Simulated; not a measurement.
# The substitutional impurity Ta_Hf in HfO2 (P2_1/c) at charge 0, part 2 of 2

Wanted: the geometry of Ta_Hf at charge 0 in HfO2 (P2_1/c), and the states that it brings. We take a cell of 96 host atoms with 1 Hf taken out and 1 Ta put in.

Plane-wave PAW DFT, r2SCAN; relaxation and single points of a defect supercell.

So far: Starting point; Relaxing the atoms, r2SCAN.

## (3) Single point

Level of this step: plane-wave PAW DFT, r2SCAN; single point of a neutral defect supercell on the structure relaxed with r2SCAN; PAW set soft_1.

Defect states can disperse in a cell of this size, so the energy is taken again at a 2×2×2 shifted mesh, on the relaxed structure. This run also reports how far each state near the gap is spread, and the spin density at the nuclei.

The sampling is now a 2×2×2 shifted mesh.

q0_M1.point/input.yaml reads:

```yaml
crystal:
  checkpoint: "../q0_M1.relax.run"
  host: checkpoint
basis:
  ecutwfc: 500
  xc_grid: 2
hamiltonian:
  xc: r2scan
  pseudopotentials: { kind: paw, paw: { folder: soft_1 } }
kpoints:
  mp_grid: { grid: [2, 2, 2], shift: [0.5, 0.5, 0.5] }
magnetization:
  spin_polarized: true
  initial_magnetization: 1
  spin_locking: { lock_magnetization: hard }
scf:
  occupations: { method: fermi_dirac, width: 0.01 }
  max_iter: 100
output:
  forces: true
  eigenvalues: true
  charged_corrections:
    epsilon: [[5.04, 0.0, 0.14], [0.0, 5.07, 0.0], [0.14, 0.0, 4.75]]
    static_epsilon: [[20.65, 0.0, 1.35], [0.0, 18.84, 0.0], [1.35, 0.0, 15.26]]
    defect_position: [0.638089, 0.520914, 0.604131]
  eigenstates: { localisation: true }
  populations: true
  efg: {}
checkpoint:
  read: "../q0_M1.relax.run"
  write: "../q0_M1.point.run"
  compress: false
  write_wavefunctions: false
  write_every: 100000
```

Run with:

```sh
dft run input.yaml --threads 5 --pin off --max-ram 37683MiB --backend cuda --events-out ev --progress --plain --runs-dir out
```

Numbers of over 12 decimals in the logs are rounded to 6 here.

Log:

```text
[...]
crystal.checkpoint: the structure is that of <dir>, a `relax` run, at its step 8: its result, under r2scan at a charge of 0 e; 96 atoms read, 0 with a starting moment; crystal.structure_sha256 for this input is
Hf, Ta: output.efg is read without spin–orbit coupling, which moves field gradients at and beside such atoms by some per cent and up to a factor of two; PAW files take it under magnetization.noncollinear and magnetization.spin_orbit
[...]
concurrent solve slots: 4 of 5 are kept, ahead of what memory takes: no pass of the eigensolver takes more rounds on 4
[...]
GPU FFT provider: cuFFT
GPU libraries: cuBLAS 13.8.2, cuFFT 12.4.0, cuSOLVER 12.3.4
Crystal: 96 atoms, lattice volume = 1107.655 Å³
Basis set: ecut = 500 eV, 28081 PW (Γ), exchange–correlation on 150×160×160 points (8 copies of the dense FFT grid, shifted against one another)
Bands: 723, of which v1, the nominal top of the filled ones, is band 602 counted from 1 (601 counted from 0)
Symmetry: 1 space group operations
[...]
k-points: 4 of 8 (time reversal used)
[...]
Stability of the state it starts from, as read at its close in the collinear treatment: not read, because the mixer in use, unlike msr1, does not test its closes by its own steps (another_mixer); its run was given moments
Starting moments: Σ|m| = 1 μB on 96 of 96 sites; this step starts from the density that it was given
[...]
GPU buffer pool allocated for 480000 grid points (all kernels)
[...]
SCF iter   8: F=-534277.042170 eV  HF=-534277.042170 eV  |F-HF|=4.66e-10  |Δ(HF+E_count)|=   1.21e-8  Δρ=4.81e-7 (↑4.42e-7 ↓4.81e-7)  dr2=6.67e-9  dr2_τ=1.44e-10  dr2_m=2.86e-10  M=1.000 μB ∫|m|=1.087 μB  ethr=4.85e-12  ⟨swp⟩=4.5  Hψ=19197  notcnv=0
SCF 1 converged in 8 iterations: F = -534277.042170 eV  dr2 = 6.67e-9
[...]
some or all of what a close reads of its open shells is tried by no SCF: some or all of their fillings by name were not asked, since the model of its bands would take too long in so large a cell. [...]
this state was not tested for a lower state beside it, because the mixer in use, unlike msr1, does not test its closes by its own steps (another_mixer; see scf.mixing.algorithm and scf.lower_state_search)
SCF converged after 8 iterations
Magnetization: 1.0000 μB (602.0000 up, 601.0000 down)
Absolute magnetization: 1.0962 μB (∫|ρ↑−ρ↓|, with the PAW one-centre terms)
[...]
Per-site moments (μB) at R_I (Å): [(0.000436278, 0.842137), (0.000835435, 0.839590), (6.524080817447235e-5, 0.841016), [... 93 left out ...]
Free energy (F): -534277.042170 eV
[...]
Internal energy: -534277.042170 eV  (E = F + TS)
E sigma→0 (E₀):  -534277.042170 eV
Fermi energy:    16.681637 (↑ 16.681637, ↓ 14.815729) eV
[...]
--- Forces (eV/Å), atoms counted from 1 ---
  atom   1  Hf     0.00258304     0.00001375    -0.00469418
  atom   2  Hf    -0.00615822    -0.00243540    -0.00890180
  [... 19 atoms left out ...]
  atom  22  O     -0.01724989    -0.00536438     0.00674515
  [... 30 atoms left out ...]
  atom  53  O     -0.00148893     0.00618553    -0.00066630
  [... 9 atoms left out ...]
  atom  63  Hf     0.00021618     0.00019963    -0.00110121
  [... 4 atoms left out ...]
  atom  68  O      0.00222746    -0.01017635     0.01438586
  [... 15 atoms left out ...]
  atom  84  O      0.00465332     0.00364173    -0.00318835
  [... 3 atoms left out ...]
  atom  88  Ta    -0.00911254     0.00065696    -0.00038383
  [... 1 atom left out ...]
  atom  90  O     -0.00409756     0.00364336     0.00292650
  atom  91  O      0.01080748     0.00722958    -0.01094146
  [... 1 atom left out ...]
  atom  93  O      0.00644809    -0.01079441     0.00246296
  [... 3 atoms left out ...]
  max |Σ_I F_I| component: 2.35e-3 eV/Å
--- PAW observables at the nuclei: V_zz in 10²¹ V/m², potentials from the cell's mean, atoms counted from 1 ---
  [... 2 lines on atoms farther from the defect left out ...]
  atom   2  Hf V_zz =   +11.663170   η = 0.4528   by run symmetry: allowed
            electrostatic potential = -14185.013817 V   contact ρ = 8672075.020452 e/Å³   contact ρ_s (e/Å³): all electrons +0.190455, valence +0.186849
  [... 38 lines on atoms farther from the defect left out ...]
  atom  22  O  V_zz =    +2.470437   η = 0.8242   by run symmetry: allowed
[...]
atom  53  O  V_zz =    +2.123588   η = 0.3295   by run symmetry: allowed
[...]
atom  63  Hf V_zz =   +11.283488   η = 0.2762   by run symmetry: allowed
[...]
atom  68  O  V_zz =    +1.804381   η = 0.7863   by run symmetry: allowed
[...]
atom  84  O  V_zz =    -1.777039   η = 0.7800   by run symmetry: allowed
[...]
atom  88  Ta V_zz =   -31.177022   η = 0.9760   by run symmetry: allowed
[...]
atom  90  O  V_zz =    -1.276248   η = 0.2691   by run symmetry: allowed
[...]
atom  91  O  V_zz =    -1.869641   η = 0.9999   by run symmetry: allowed
[...]
atom  93  O  V_zz =    +2.486762   η = 0.8987   by run symmetry: allowed
[...]
--- Band table (eV; the first three rows and the last of 8) ---
[...]
[... further k-points left out ...]
--- Löwdin populations: 96 sites ---
  site symbol       q [e]    m [muB]
     0     Hf     24.4920     0.0013
     1     Hf     24.4908     0.0038
  [... 19 atoms left out ...]
    21      O      6.6811     0.0063
  [... 30 atoms left out ...]
    52      O      6.7217     0.0011
  [... 9 atoms left out ...]
    62     Hf     24.5041     0.0225
  [... 4 atoms left out ...]
    67      O      6.7248     0.0101
  [... 15 atoms left out ...]
    83      O      6.6789    -0.0026
  [... 3 atoms left out ...]
    87     Ta     11.4329     0.7708
  [... 1 atom left out ...]
    89      O      6.7216     0.0046
    90      O      6.7185     0.0090
  [... 1 atom left out ...]
    92      O      6.6805     0.0031
  [... 3 atoms left out ...]
  spilling = 0.002738 (of n_electrons = 1203.000000)
```

Wall time 43 s (1 × NVIDIA H100 80GB HBM3 with 5 threads of AMD EPYC 7R13 (Zen 3), shared host); peak memory 5.3 GiB.

In the SCF lines HF is the Harris–Foulkes energy and dr2 the Hartree energy of the density residual, in eV; the loop may stop once dr2 is under the threshold and the program's other checks hold. Hψ counts applications of the Hamiltonian.

Under r2SCAN at a 2×2×2 shifted mesh the largest force component on this structure is 0.02 eV/Å.

From eigenstates.tsv, first k-point; energies on the run's zero. The participation number counts the atoms that a state is spread over, of 96; bands count from 0.

```csv
spin,band,energy (eV),occupation,participation,largest share on,share
down,595,12.073,1.00,40.6,O21,0.05
down,596,12.085,1.00,42.4,O22,0.04
down,597,12.165,1.00,65.4,O69,0.03
down,598,12.205,1.00,41.6,O9,0.04
down,599,12.400,1.00,30.3,O72,0.05
down,600,12.435,1.00,31.8,O21,0.05
down,601,17.219,0.00,16.8,Ta88,0.22
down,602,17.350,0.00,62.0,Ta88,0.05
down,603,17.402,0.00,27.8,Ta88,0.15
down,604,17.509,0.00,49.9,Ta88,0.07
down,605,17.651,0.00,54.4,Ta88,0.05
up,596,12.080,1.00,42.9,O57,0.04
up,597,12.162,1.00,65.1,O69,0.03
up,598,12.202,1.00,41.5,O21,0.04
up,599,12.397,1.00,30.0,O72,0.05
up,600,12.433,1.00,31.3,O21,0.05
up,601,16.363,1.00,3.2,Ta88,0.55
up,602,17.000,0.00,4.6,Ta88,0.45
up,603,17.349,0.00,58.8,Hf76,0.03
up,604,17.433,0.00,56.4,Hf16,0.04
up,605,17.544,0.00,61.2,Hf27,0.04
up,606,17.655,0.00,53.1,Hf62,0.04
```

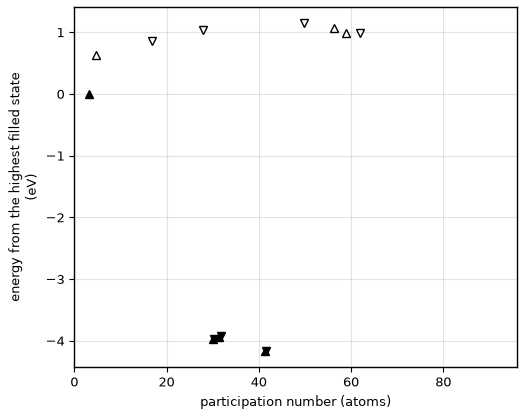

States next to the filling edge at the first k-point: energy against spread. Filled marks are occupied, open marks empty; triangles up and down are the spins.

Under r2SCAN at the first k-point of a 2×2×2 shifted mesh, the highest filled state is spin up, spread over 3 of 96 atoms, and the lowest empty one, 0.64 eV above it, is spin up, spread over 5 of 96 atoms.

Valence electrons by atom (Löwdin), nearest atoms first, with the excess over far atoms of the same element, which can also hold differences between inequivalent host sites (the log counts sites from 0):

```csv
atom,distance from the centre (Å),electrons,excess
Ta88,0.03,11.433,-
O93,2.00,6.680,-0.022
O22,2.02,6.681,-0.022
O84,2.08,6.679,-0.024
O68,2.11,6.725,0.022
O91,2.17,6.719,0.016
O90,2.22,6.722,0.019
O53,2.22,6.722,0.019
```

The largest moments in the atoms' spheres: Ta88 0.35, O68 0.01, O91 0.01, Hf15 0.01, O90 0.01, O22 0.01 μB.

Isotropic hyperfine couplings from the contact spin densities (Fermi contact term with core polarisation, no dipolar part), the largest:

```csv
atom,isotope,distance from the centre (Å),contact spin density (e/Å³),A (MHz)
Ta88,181Ta,0.03,-4.85,-389.8
Hf85,177Hf,3.41,0.876,23.5
Hf50,177Hf,3.46,0.312,8.4
Hf61,177Hf,4.02,0.215,5.8
Hf63,177Hf,3.40,-0.197,-5.3
Hf2,177Hf,3.30,0.190,5.1
Hf49,177Hf,4.03,0.165,4.4
Hf15,177Hf,3.90,0.0989,2.7
Hf62,177Hf,3.54,0.0864,2.3
O91,17O,2.17,0.0258,-2.3
```

From the caveats of place-levels on the r2SCAN run of this state at a 2×2×2 shifted mesh, each cut to its opening words:

- charge 0 (1 μB): flagged: stability check not made

## (4) Outcome

- charge: 0
- total moment: 1.00 μB, locked in the input
- energy gained in the first finished relaxation of this state as set up: 2.27 eV, from the randomly displaced start
- largest displacement from the ideal sites: 0.07 Å
- neighbours of Ta88: O 2.01, O 2.04, O 2.07, O 2.13, O 2.14, O 2.21, O 2.22 Å
- move of Ta88 off its site: 0.03 Å
- highest filled state at the first k-point: spin up, spread over 3 of 96 atoms
- lowest empty state at the first k-point: 0.64 eV above it, spin up, spread over 5 of 96 atoms
- largest contact hyperfine coupling: -390 MHz (181Ta, Ta88)

What this shows: At charge 0 the cell relaxes by 2.27 eV from its start (a figure that depends in part on that start) in its first finished relaxation; after the last one (r2SCAN) atoms stand up to 0.07 Å from the ideal sites; at the first k-point the highest filled state is spread over 3 of 96 atoms and the lowest empty one lies 0.64 eV above it. place-levels (r2SCAN) holds charge 0 at 1 μB, and puts (+1/0) at 3.88 eV and (0/−1) at 4.34 eV above the valence top, with a gap of 4.60 eV. The energy fell by 2.266 eV from the randomly displaced start; against the sites as typed, O68 ends farthest off, by 0.07 Å, once the mean shift is taken out. Keep in mind: r2SCAN makes the gap too small and tends to spread out bound carriers; spin–orbit coupling, which can matter with heavy atoms, is left out.

[Logs are printed without paths, hosts, clocks, repeated set-up lines and the standing remarks that a program may print on its own settings, such as how far it seeks lower states.]

[Hosts, paths, dates, database ids (printed as entryN), source tags and the programs' standing remarks are cut or masked in the printed files.]

[A defect's name tells the site on which it was built; relaxed atoms can leave that site.]

[For some hosts the program warned that the k-mesh of the response run may be too coarse for force constants and the static dielectric constant; such warnings are not shown here.]
